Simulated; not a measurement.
## Geometry relaxation, with input and output: CH₈ClNSi (part 1 of 4)

The run: geometry relaxation of CH₈ClNSi. Method and program: RKS PBE0-D4/def2-TZVP.

The geometry is a transition state displaced along its imaginary mode. The reaction was set up to form Si1–N7 and C2–H6 and to break Si1–C2 and H6–N7 (atoms counted from 1 in the order of the input); sticks are drawn by distance alone. Figures and captions count atoms from 1; the log counts them from 0 in places.

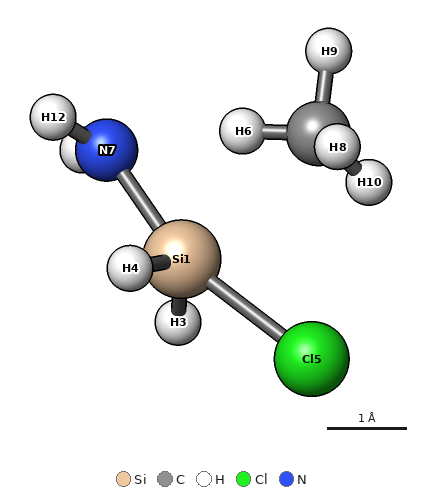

**Figure 1.** The structure as given in the input (ball-and-stick view, seen at a tilt; atoms are numbered from 1 in the order of the input).

## Input file
```yaml
crystal:
  periodic: [false, false, false]
  atoms:
    - {symbol: Si, position_ang: [-0.847707, 0.407128, -0.402925]}
    - {symbol: C, position_ang: [0.594738, -1.150230, 0.640875]}
    - {symbol: H, position_ang: [-0.940970, 0.210283, -1.860619]}
    - {symbol: H, position_ang: [-1.613419, 1.212800, 0.565439]}
    - {symbol: Cl, position_ang: [-2.276275, -1.261713, -0.109626]}
    - {symbol: H, position_ang: [0.715207, -0.224779, 0.292843]}
    - {symbol: N, position_ang: [0.633904, 1.413343, -0.408512]}
    - {symbol: H, position_ang: [-0.063710, -1.267416, 1.508562]}
    - {symbol: H, position_ang: [1.635388, -1.204090, 0.952381]}
    - {symbol: H, position_ang: [0.383474, -1.929012, -0.100847]}
    - {symbol: H, position_ang: [1.096229, 1.587833, -1.280311]}
    - {symbol: H, position_ang: [0.683041, 2.205854, 0.202741]}
basis:
  gaussian: {orbitals: def2-TZVP}
hamiltonian: {xc: pbe0, dispersion: d4}
relax: {f_tol: 0.005, max_steps: 200}
```

Launched with:
```bash
dft run in.yaml --threads 4 --pin off --events-out ev --progress --plain --max-ram 9574MiB
```

## Log
```
Functional definition: PBE0
  name "PBE0"
  cite "Adamo & Barone, J. Chem. Phys. 110, 6158 (1999) doi:10.1063/1.478522"
  cite "Perdew, Burke & Ernzerhof, Phys. Rev. Lett. 77, 3865 (1996) doi:10.1103/PhysRevLett.77.3865"
  parent pbe
  parameter a = 0.25
  parameter kappa = 0.804
  parameter beta = 0.06672455060314922
  exchange = (1 - a)*pbe_x(kappa = kappa, mu = beta*pi^2/3) + a*exact_x
  correlation = pbe_c(beta = beta)
1223 factors; their error is unknown
mean field evaluation 1: about -23038.6088 eV, gradient 7.1e1 eV
mean field evaluation 2: about -23030.7885 eV, gradient 8.7e1 eV
mean field evaluation 4: about -23048.2099 eV, gradient 4.3e0 eV
mean field evaluation 8: about -23048.2543 eV, gradient 6.2e-2 eV
mean field evaluation 16: about -23048.3198 eV, gradient 6.8e-5 eV
mean field -23048.31975733 eV, -847.0101283696 hartree, gradient 6.8e-5 eV, S^2 0.000000; 0 other end points of the search recorded, 0 dependent functions left out
the calculation of the forces begins
reference -23048.31978897 eV, -847.0101295325 hartree; 26, 26 occupied and 158, 158 virtual orbitals, 1223 factors
relax step   1: F+E_penalty+E_count = -23048.53264218 eV  Δ(F+E_penalty+E_count) = +0.000e0 eV  max|allowed force component| = 5.361e0 eV/Å  Δτ_max = 0.0000 Å  (27 SCF iters, accepted)
these checks for a lower state are left out or cut short: starts, cluster_reference, orbital_swaps, neighbouring_geometries, increment
1223 factors; their error is unknown
mean field -23048.93433946 eV, -847.0327138465 hartree, gradient 2.4e-5 eV, S^2 0.000000; 0 other end points of the search recorded, 0 dependent functions left out
the calculation of the forces begins
reference -23048.93437164 eV, -847.0327150289 hartree; 26, 26 occupied and 158, 158 virtual orbitals, 1223 factors
relax step   2: F+E_penalty+E_count = -23049.14269932 eV  Δ(F+E_penalty+E_count) = -6.101e-1 eV  max|allowed force component| = 1.468e0 eV/Å  Δτ_max = 0.1939 Å  (30 SCF iters, accepted)
[... from here on the SCF iterations and repeated set-up lines of each step are left out, up to the last step ...]
relax step   3: F+E_penalty+E_count = -23049.64178875 eV  Δ(F+E_penalty+E_count) = -4.991e-1 eV  max|allowed force component| = 8.008e-1 eV/Å  Δτ_max = 0.2000 Å  (36 SCF iters, accepted)
relax step   4: F+E_penalty+E_count = -23050.20434317 eV  Δ(F+E_penalty+E_count) = -5.626e-1 eV  max|allowed force component| = 8.175e-1 eV/Å  Δτ_max = 0.1982 Å  (29 SCF iters, accepted)
relax step   5: F+E_penalty+E_count = -23050.64666001 eV  Δ(F+E_penalty+E_count) = -4.423e-1 eV  max|allowed force component| = 6.849e-1 eV/Å  Δτ_max = 0.1956 Å  (29 SCF iters, accepted)
relax step   6: F+E_penalty+E_count = -23050.93079662 eV  Δ(F+E_penalty+E_count) = -2.841e-1 eV  max|allowed force component| = 7.721e-1 eV/Å  Δτ_max = 0.1948 Å  (29 SCF iters, accepted)
relax step   7: F+E_penalty+E_count = -23051.08786671 eV  Δ(F+E_penalty+E_count) = -1.571e-1 eV  max|allowed force component| = 9.050e-1 eV/Å  Δτ_max = 0.2000 Å  (29 SCF iters, accepted)
relax step   8: F+E_penalty+E_count = -23051.22030615 eV  Δ(F+E_penalty+E_count) = -1.324e-1 eV  max|allowed force component| = 2.681e-1 eV/Å  Δτ_max = 0.1988 Å  (29 SCF iters, accepted)
relax step   9: F+E_penalty+E_count = -23051.21295711 eV  Δ(F+E_penalty+E_count) = +7.349e-3 eV  max|allowed force component| = 2.823e-1 eV/Å  Δτ_max = 0.1517 Å  (29 SCF iters, rejected (line search))
relax step  10: F+E_penalty+E_count = -23051.24915083 eV  Δ(F+E_penalty+E_count) = -2.884e-2 eV  max|allowed force component| = 1.983e-1 eV/Å  Δτ_max = 0.0755 Å  (29 SCF iters, accepted)
relax step  11: F+E_penalty+E_count = -23051.27839575 eV  Δ(F+E_penalty+E_count) = -2.924e-2 eV  max|allowed force component| = 8.976e-2 eV/Å  Δτ_max = 0.1000 Å  (28 SCF iters, accepted)
relax step  12: F+E_penalty+E_count = -23051.28430273 eV  Δ(F+E_penalty+E_count) = -5.907e-3 eV  max|allowed force component| = 4.644e-2 eV/Å  Δτ_max = 0.0530 Å  (29 SCF iters, accepted)
relax step  13: F+E_penalty+E_count = -23051.28651658 eV  Δ(F+E_penalty+E_count) = -2.214e-3 eV  max|allowed force component| = 2.714e-2 eV/Å  Δτ_max = 0.0556 Å  (31 SCF iters, accepted)
relax step  14: F+E_penalty+E_count = -23051.28627272 eV  Δ(F+E_penalty+E_count) = +2.439e-4 eV  max|allowed force component| = 1.728e-1 eV/Å  Δτ_max = 0.0285 Å  (32 SCF iters, rejected (line search))
relax step  15: F+E_penalty+E_count = -23051.28676011 eV  Δ(F+E_penalty+E_count) = -2.435e-4 eV  max|allowed force component| = 1.229e-2 eV/Å  Δτ_max = 0.0136 Å  (31 SCF iters, accepted)
relax step  16: F+E_penalty+E_count = -23051.28688030 eV  Δ(F+E_penalty+E_count) = -1.202e-4 eV  max|allowed force component| = 3.430e-2 eV/Å  Δτ_max = 0.0216 Å  (31 SCF iters, accepted)
relax step  17: F+E_penalty+E_count = -23051.28685222 eV  Δ(F+E_penalty+E_count) = +2.808e-5 eV  max|allowed force component| = 2.508e-2 eV/Å  Δτ_max = 0.0121 Å  (31 SCF iters, rejected (line search))
relax step  18: F+E_penalty+E_count = -23051.28691769 eV  Δ(F+E_penalty+E_count) = -3.738e-5 eV  max|allowed force component| = 6.081e-3 eV/Å  Δτ_max = 0.0060 Å  (32 SCF iters, accepted)
relax step  19: F+E_penalty+E_count = -23051.28693121 eV  Δ(F+E_penalty+E_count) = -1.353e-5 eV  max|allowed force component| = 3.557e-3 eV/Å  Δτ_max = 0.0086 Å  (32 SCF iters, accepted)
relax step  20: F+E_penalty+E_count = -23051.28694069 eV  Δ(F+E_penalty+E_count) = -9.474e-6 eV  max|allowed force component| = 4.298e-3 eV/Å  Δτ_max = 0.0076 Å  (31 SCF iters, accepted)
relax step  21: F+E_penalty+E_count = -23051.28695469 eV  Δ(F+E_penalty+E_count) = -1.401e-5 eV  max|allowed force component| = 7.988e-3 eV/Å  Δτ_max = 0.0197 Å  (30 SCF iters, accepted)
relax step  22: F+E_penalty+E_count = -23051.28696342 eV  Δ(F+E_penalty+E_count) = -8.722e-6 eV  max|allowed force component| = 1.054e-2 eV/Å  Δτ_max = 0.0095 Å  (31 SCF iters, accepted)
relax step  23: F+E_penalty+E_count = -23051.28697755 eV  Δ(F+E_penalty+E_count) = -1.413e-5 eV  max|allowed force component| = 2.110e-2 eV/Å  Δτ_max = 0.0227 Å  (30 SCF iters, accepted)
relax step  24: F+E_penalty+E_count = -23051.28699015 eV  Δ(F+E_penalty+E_count) = -1.260e-5 eV  max|allowed force component| = 1.968e-2 eV/Å  Δτ_max = 0.0063 Å  (32 SCF iters, accepted)
relax step  25: F+E_penalty+E_count = -23051.28702222 eV  Δ(F+E_penalty+E_count) = -3.207e-5 eV  max|allowed force component| = 1.660e-2 eV/Å  Δτ_max = 0.0186 Å  (30 SCF iters, accepted)
relax step  26: F+E_penalty+E_count = -23051.28704251 eV  Δ(F+E_penalty+E_count) = -2.029e-5 eV  max|allowed force component| = 2.836e-2 eV/Å  Δτ_max = 0.0307 Å  (30 SCF iters, accepted)
relax step  27: F+E_penalty+E_count = -23051.28706135 eV  Δ(F+E_penalty+E_count) = -1.884e-5 eV  max|allowed force component| = 2.403e-2 eV/Å  Δτ_max = 0.0046 Å  (22 SCF iters, accepted)
relax step  28: F+E_penalty+E_count = -23051.28710146 eV  Δ(F+E_penalty+E_count) = -4.011e-5 eV  max|allowed force component| = 1.256e-2 eV/Å  Δτ_max = 0.0240 Å  (29 SCF iters, accepted)
relax step  29: F+E_penalty+E_count = -23051.28714404 eV  Δ(F+E_penalty+E_count) = -4.259e-5 eV  max|allowed force component| = 2.462e-2 eV/Å  Δτ_max = 0.0331 Å  (30 SCF iters, accepted)
relax step  30: F+E_penalty+E_count = -23051.28719663 eV  Δ(F+E_penalty+E_count) = -5.259e-5 eV  max|allowed force component| = 2.022e-2 eV/Å  Δτ_max = 0.0192 Å  (31 SCF iters, accepted)
relax step  31: F+E_penalty+E_count = -23051.28723156 eV  Δ(F+E_penalty+E_count) = -3.492e-5 eV  max|allowed force component| = 4.070e-2 eV/Å  Δτ_max = 0.0438 Å  (30 SCF iters, accepted)
relax step  32: F+E_penalty+E_count = -23051.28733958 eV  Δ(F+E_penalty+E_count) = -1.080e-4 eV  max|allowed force component| = 2.191e-2 eV/Å  Δτ_max = 0.0178 Å  (31 SCF iters, accepted)
relax step  33: F+E_penalty+E_count = -23051.28743961 eV  Δ(F+E_penalty+E_count) = -1.000e-4 eV  max|allowed force component| = 4.633e-3 eV/Å  Δτ_max = 0.0286 Å  (31 SCF iters, accepted)
relax step  34: F+E_penalty+E_count = -23051.28663441 eV  Δ(F+E_penalty+E_count) = +8.052e-4 eV  max|allowed force component| = 1.753e-1 eV/Å  Δτ_max = 0.1133 Å  (29 SCF iters, rejected (line search))
relax step  35: F+E_penalty+E_count = -23051.28751707 eV  Δ(F+E_penalty+E_count) = -7.746e-5 eV  max|allowed force component| = 1.887e-2 eV/Å  Δτ_max = 0.0222 Å  (30 SCF iters, accepted)
relax step  36: F+E_penalty+E_count = -23051.28731071 eV  Δ(F+E_penalty+E_count) = +2.064e-4 eV  max|allowed force component| = 1.310e-1 eV/Å  Δτ_max = 0.0978 Å  (28 SCF iters, rejected (line search))
relax step  37: F+E_penalty+E_count = -23051.28762535 eV  Δ(F+E_penalty+E_count) = -1.083e-4 eV  max|allowed force component| = 1.499e-2 eV/Å  Δτ_max = 0.0230 Å  (30 SCF iters, accepted)
relax step  38: F+E_penalty+E_count = -23051.28778327 eV  Δ(F+E_penalty+E_count) = -1.579e-4 eV  max|allowed force component| = 1.708e-2 eV/Å  Δτ_max = 0.0312 Å  (30 SCF iters, accepted)
relax step  39: F+E_penalty+E_count = -23051.28717560 eV  Δ(F+E_penalty+E_count) = +6.077e-4 eV  max|allowed force component| = 1.833e-1 eV/Å  Δτ_max = 0.0733 Å  (30 SCF iters, rejected (line search))
relax step  40: F+E_penalty+E_count = -23051.28795897 eV  Δ(F+E_penalty+E_count) = -1.757e-4 eV  max|allowed force component| = 2.197e-2 eV/Å  Δτ_max = 0.0358 Å  (30 SCF iters, accepted)
relax step  41: F+E_penalty+E_count = -23051.28812557 eV  Δ(F+E_penalty+E_count) = -1.666e-4 eV  max|allowed force component| = 4.628e-2 eV/Å  Δτ_max = 0.0366 Å  (30 SCF iters, accepted)
relax step  42: F+E_penalty+E_count = -23051.28821136 eV  Δ(F+E_penalty+E_count) = -8.579e-5 eV  max|allowed force component| = 8.641e-2 eV/Å  Δτ_max = 0.0438 Å  (30 SCF iters, accepted)
relax step  43: F+E_penalty+E_count = -23051.28844867 eV  Δ(F+E_penalty+E_count) = -2.373e-4 eV  max|allowed force component| = 7.392e-2 eV/Å  Δτ_max = 0.0310 Å  (29 SCF iters, accepted)
relax step  44: F+E_penalty+E_count = -23051.28894587 eV  Δ(F+E_penalty+E_count) = -4.972e-4 eV  max|allowed force component| = 7.399e-2 eV/Å  Δτ_max = 0.0594 Å  (30 SCF iters, accepted)
relax step  45: F+E_penalty+E_count = -23051.28914767 eV  Δ(F+E_penalty+E_count) = -2.018e-4 eV  max|allowed force component| = 1.218e-1 eV/Å  Δτ_max = 0.0633 Å  (30 SCF iters, accepted)
relax step  46: F+E_penalty+E_count = -23051.28984093 eV  Δ(F+E_penalty+E_count) = -6.933e-4 eV  max|allowed force component| = 7.018e-2 eV/Å  Δτ_max = 0.0240 Å  (31 SCF iters, accepted)
relax step  47: F+E_penalty+E_count = -23051.29073688 eV  Δ(F+E_penalty+E_count) = -8.959e-4 eV  max|allowed force component| = 3.249e-2 eV/Å  Δτ_max = 0.0564 Å  (30 SCF iters, accepted)
relax step  48: F+E_penalty+E_count = -23051.28266550 eV  Δ(F+E_penalty+E_count) = +8.071e-3 eV  max|allowed force component| = 4.577e-1 eV/Å  Δτ_max = 0.1943 Å  (28 SCF iters, rejected (line search))
relax step  49: F+E_penalty+E_count = -23051.28788158 eV  Δ(F+E_penalty+E_count) = +2.855e-3 eV  max|allowed force component| = 2.927e-1 eV/Å  Δτ_max = 0.0208 Å  (30 SCF iters, rejected (line search))
relax step  50: F+E_penalty+E_count = -23051.29092339 eV  Δ(F+E_penalty+E_count) = -1.865e-4 eV  max|allowed force component| = 5.897e-3 eV/Å  Δτ_max = 0.0101 Å  (31 SCF iters, accepted)
relax step  51: F+E_penalty+E_count = -23051.29185608 eV  Δ(F+E_penalty+E_count) = -9.327e-4 eV  max|allowed force component| = 3.274e-2 eV/Å  Δτ_max = 0.0758 Å  (29 SCF iters, accepted)
relax step  52: F+E_penalty+E_count = -23051.28828785 eV  Δ(F+E_penalty+E_count) = +3.568e-3 eV  max|allowed force component| = 3.280e-1 eV/Å  Δτ_max = 0.1481 Å  (28 SCF iters, rejected (line search))
relax step  53: F+E_penalty+E_count = -23051.28916974 eV  Δ(F+E_penalty+E_count) = +2.686e-3 eV  max|allowed force component| = 1.512e-1 eV/Å  Δτ_max = 0.0231 Å  (30 SCF iters, rejected (line search))
relax step  54: F+E_penalty+E_count = -23051.29205884 eV  Δ(F+E_penalty+E_count) = -2.028e-4 eV  max|allowed force component| = 6.740e-3 eV/Å  Δτ_max = 0.0111 Å  (31 SCF iters, accepted)
relax step  55: F+E_penalty+E_count = -23051.29296172 eV  Δ(F+E_penalty+E_count) = -9.029e-4 eV  max|allowed force component| = 3.454e-2 eV/Å  Δτ_max = 0.0733 Å  (29 SCF iters, accepted)
relax step  56: F+E_penalty+E_count = -23051.29240233 eV  Δ(F+E_penalty+E_count) = +5.594e-4 eV  max|allowed force component| = 1.977e-1 eV/Å  Δτ_max = 0.1120 Å  (28 SCF iters, rejected (line search))
relax step  57: F+E_penalty+E_count = -23051.29220722 eV  Δ(F+E_penalty+E_count) = +7.545e-4 eV  max|allowed force component| = 1.867e-1 eV/Å  Δτ_max = 0.0560 Å  (29 SCF iters, rejected (line search))
relax step  58: F+E_penalty+E_count = -23051.29339153 eV  Δ(F+E_penalty+E_count) = -4.298e-4 eV  max|allowed force component| = 9.675e-3 eV/Å  Δτ_max = 0.0280 Å  (31 SCF iters, accepted)
relax step  59: F+E_penalty+E_count = -23051.29406653 eV  Δ(F+E_penalty+E_count) = -6.750e-4 eV  max|allowed force component| = 3.170e-2 eV/Å  Δτ_max = 0.0549 Å  (29 SCF iters, accepted)
relax step  60: F+E_penalty+E_count = -23051.29430886 eV  Δ(F+E_penalty+E_count) = -2.423e-4 eV  max|allowed force component| = 1.231e-1 eV/Å  Δτ_max = 0.0826 Å  (29 SCF iters, accepted)
relax step  61: F+E_penalty+E_count = -23051.29526219 eV  Δ(F+E_penalty+E_count) = -9.533e-4 eV  max|allowed force component| = 3.895e-2 eV/Å  Δτ_max = 0.0209 Å  (31 SCF iters, accepted)
relax step  62: F+E_penalty+E_count = -23051.29585336 eV  Δ(F+E_penalty+E_count) = -5.912e-4 eV  max|allowed force component| = 3.045e-2 eV/Å  Δτ_max = 0.0534 Å  (30 SCF iters, accepted)
relax step  63: F+E_penalty+E_count = -23051.29440835 eV  Δ(F+E_penalty+E_count) = +1.445e-3 eV  max|allowed force component| = 2.354e-1 eV/Å  Δτ_max = 0.1413 Å  (27 SCF iters, rejected (line search))
relax step  64: F+E_penalty+E_count = -23051.29067926 eV  Δ(F+E_penalty+E_count) = +5.174e-3 eV  max|allowed force component| = 1.846e-1 eV/Å  Δτ_max = 0.0215 Å  (31 SCF iters, rejected (line search))
relax step  65: F+E_penalty+E_count = -23051.29606304 eV  Δ(F+E_penalty+E_count) = -2.097e-4 eV  max|allowed force component| = 9.555e-3 eV/Å  Δτ_max = 0.0104 Å  (30 SCF iters, accepted)
relax step  66: F+E_penalty+E_count = -23051.29674547 eV  Δ(F+E_penalty+E_count) = -6.824e-4 eV  max|allowed force component| = 4.783e-2 eV/Å  Δτ_max = 0.0830 Å  (30 SCF iters, accepted)
relax step  67: F+E_penalty+E_count = -23051.29699945 eV  Δ(F+E_penalty+E_count) = -2.540e-4 eV  max|allowed force component| = 7.743e-2 eV/Å  Δτ_max = 0.0530 Å  (30 SCF iters, accepted)
relax step  68: F+E_penalty+E_count = -23051.29743874 eV  Δ(F+E_penalty+E_count) = -4.393e-4 eV  max|allowed force component| = 3.560e-2 eV/Å  Δτ_max = 0.0187 Å  (30 SCF iters, accepted)
relax step  69: F+E_penalty+E_count = -23051.29789118 eV  Δ(F+E_penalty+E_count) = -4.524e-4 eV  max|allowed force component| = 2.315e-2 eV/Å  Δτ_max = 0.0499 Å  (30 SCF iters, accepted)
relax step  70: F+E_penalty+E_count = -23051.29013219 eV  Δ(F+E_penalty+E_count) = +7.759e-3 eV  max|allowed force component| = 4.213e-1 eV/Å  Δτ_max = 0.1831 Å  (28 SCF iters, rejected (line search))
relax step  71: F+E_penalty+E_count = -23051.29732959 eV  Δ(F+E_penalty+E_count) = +5.616e-4 eV  max|allowed force component| = 1.287e-1 eV/Å  Δτ_max = 0.0145 Å  (30 SCF iters, rejected (line search))
relax step  72: F+E_penalty+E_count = -23051.29801692 eV  Δ(F+E_penalty+E_count) = -1.257e-4 eV  max|allowed force component| = 6.395e-3 eV/Å  Δτ_max = 0.0070 Å  (32 SCF iters, accepted)
relax step  73: F+E_penalty+E_count = -23051.29836442 eV  Δ(F+E_penalty+E_count) = -3.475e-4 eV  max|allowed force component| = 1.054e-2 eV/Å  Δτ_max = 0.0406 Å  (30 SCF iters, accepted)
relax step  74: F+E_penalty+E_count = -23051.29535432 eV  Δ(F+E_penalty+E_count) = +3.010e-3 eV  max|allowed force component| = 2.773e-1 eV/Å  Δτ_max = 0.1500 Å  (28 SCF iters, rejected (line search))
relax step  75: F+E_penalty+E_count = -23051.29876086 eV  Δ(F+E_penalty+E_count) = -3.964e-4 eV  max|allowed force component| = 1.905e-2 eV/Å  Δτ_max = 0.0471 Å  (30 SCF iters, accepted)
relax step  76: F+E_penalty+E_count = -23051.29890096 eV  Δ(F+E_penalty+E_count) = -1.401e-4 eV  max|allowed force component| = 9.478e-2 eV/Å  Δτ_max = 0.0733 Å  (29 SCF iters, accepted)
relax step  77: F+E_penalty+E_count = -23051.29949623 eV  Δ(F+E_penalty+E_count) = -5.953e-4 eV  max|allowed force component| = 3.369e-2 eV/Å  Δτ_max = 0.0144 Å  (31 SCF iters, accepted)
relax step  78: F+E_penalty+E_count = -23051.29395579 eV  Δ(F+E_penalty+E_count) = +5.540e-3 eV  max|allowed force component| = 2.689e-1 eV/Å  Δτ_max = 0.0303 Å  (30 SCF iters, rejected (line search))
these checks for a lower state are left out or cut short: starts, cluster_reference, orbital_swaps, neighbouring_geometries, increment
1223 factors; their error is unknown
mean field -23051.13199353 eV, -847.1134761437 hartree, gradient 1.5e-5 eV, S^2 0.000000; 0 other end points of the search recorded, 0 dependent functions left out
the calculation of the forces begins
reference -23051.13202951 eV, -847.1134774661 hartree; 26, 26 occupied and 158, 158 virtual orbitals, 1223 factors
relax step  79: F+E_penalty+E_count = -23051.29975145 eV  Δ(F+E_penalty+E_count) = -2.552e-4 eV  max|allowed force component| = 4.746e-3 eV/Å  Δτ_max = 0.0146 Å  (31 SCF iters, accepted)
1223 factors; their error is unknown
mean field evaluation 576: about -23051.1320 eV, gradient 3.3e-2 eV
```

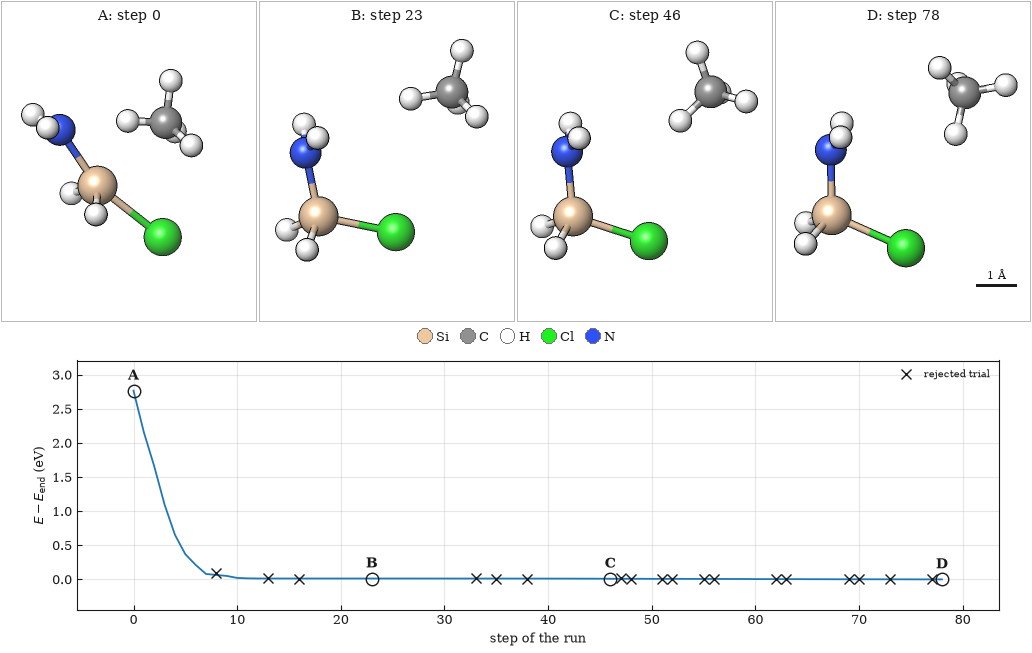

**Figure 2.** Frames of the relaxation (ball-and-stick view, seen at a tilt) above the curves, on which the letters mark them (the first geometry is step 0 here and step 1 in the log).

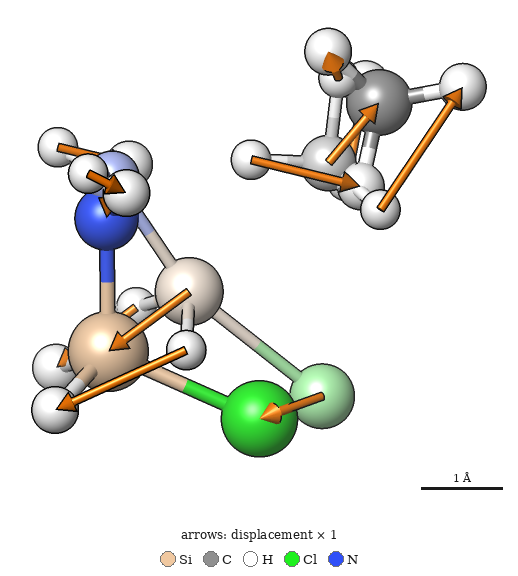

**Figure 3.** Start (faint) and end (solid) with the displacements as orange arrows, at true length (ball-and-stick view, seen at a tilt). The two geometries are laid on each other by the best rigid fit. H8 moves most after the best rigid fit: 1.90 Å. Largest moves by element: H 1.90 Å, Si 1.26 Å, Cl 1.01 Å, C 0.99 Å, N 0.52 Å. Among the contacts that change: Si1–Cl5 2.216 → 2.074 Å, C2–H6 0.996 → 1.089 Å, Si1–N7 1.791 → 1.701 Å, N7–H11 1.002 → 1.008 Å. Among the angles that change: Cl5–Si1–N7 163.1° → 115.2°, H3–Si1–H4 133.6° → 113.3°, H6–C2–H9 91.7° → 109.8°. Over 78 geometry steps the energy falls by 2.767 eV. Largest force component: 5.4 eV/Å at the start, 0.0047 eV/Å at the end. The line search rejected the trial steps at points 8, 13, 16, 33, 35, 38, 47, 48 and more (counted from 0) and went back. (Atoms are counted from 1 in the order of the input.)

Run time: the PBE0-D4/def2-TZVP run behind this (12 atoms in its input) took 2.8 min (wall time) on 4 threads of Arm Neoverse V2. The host was shared, and the program was a development build.
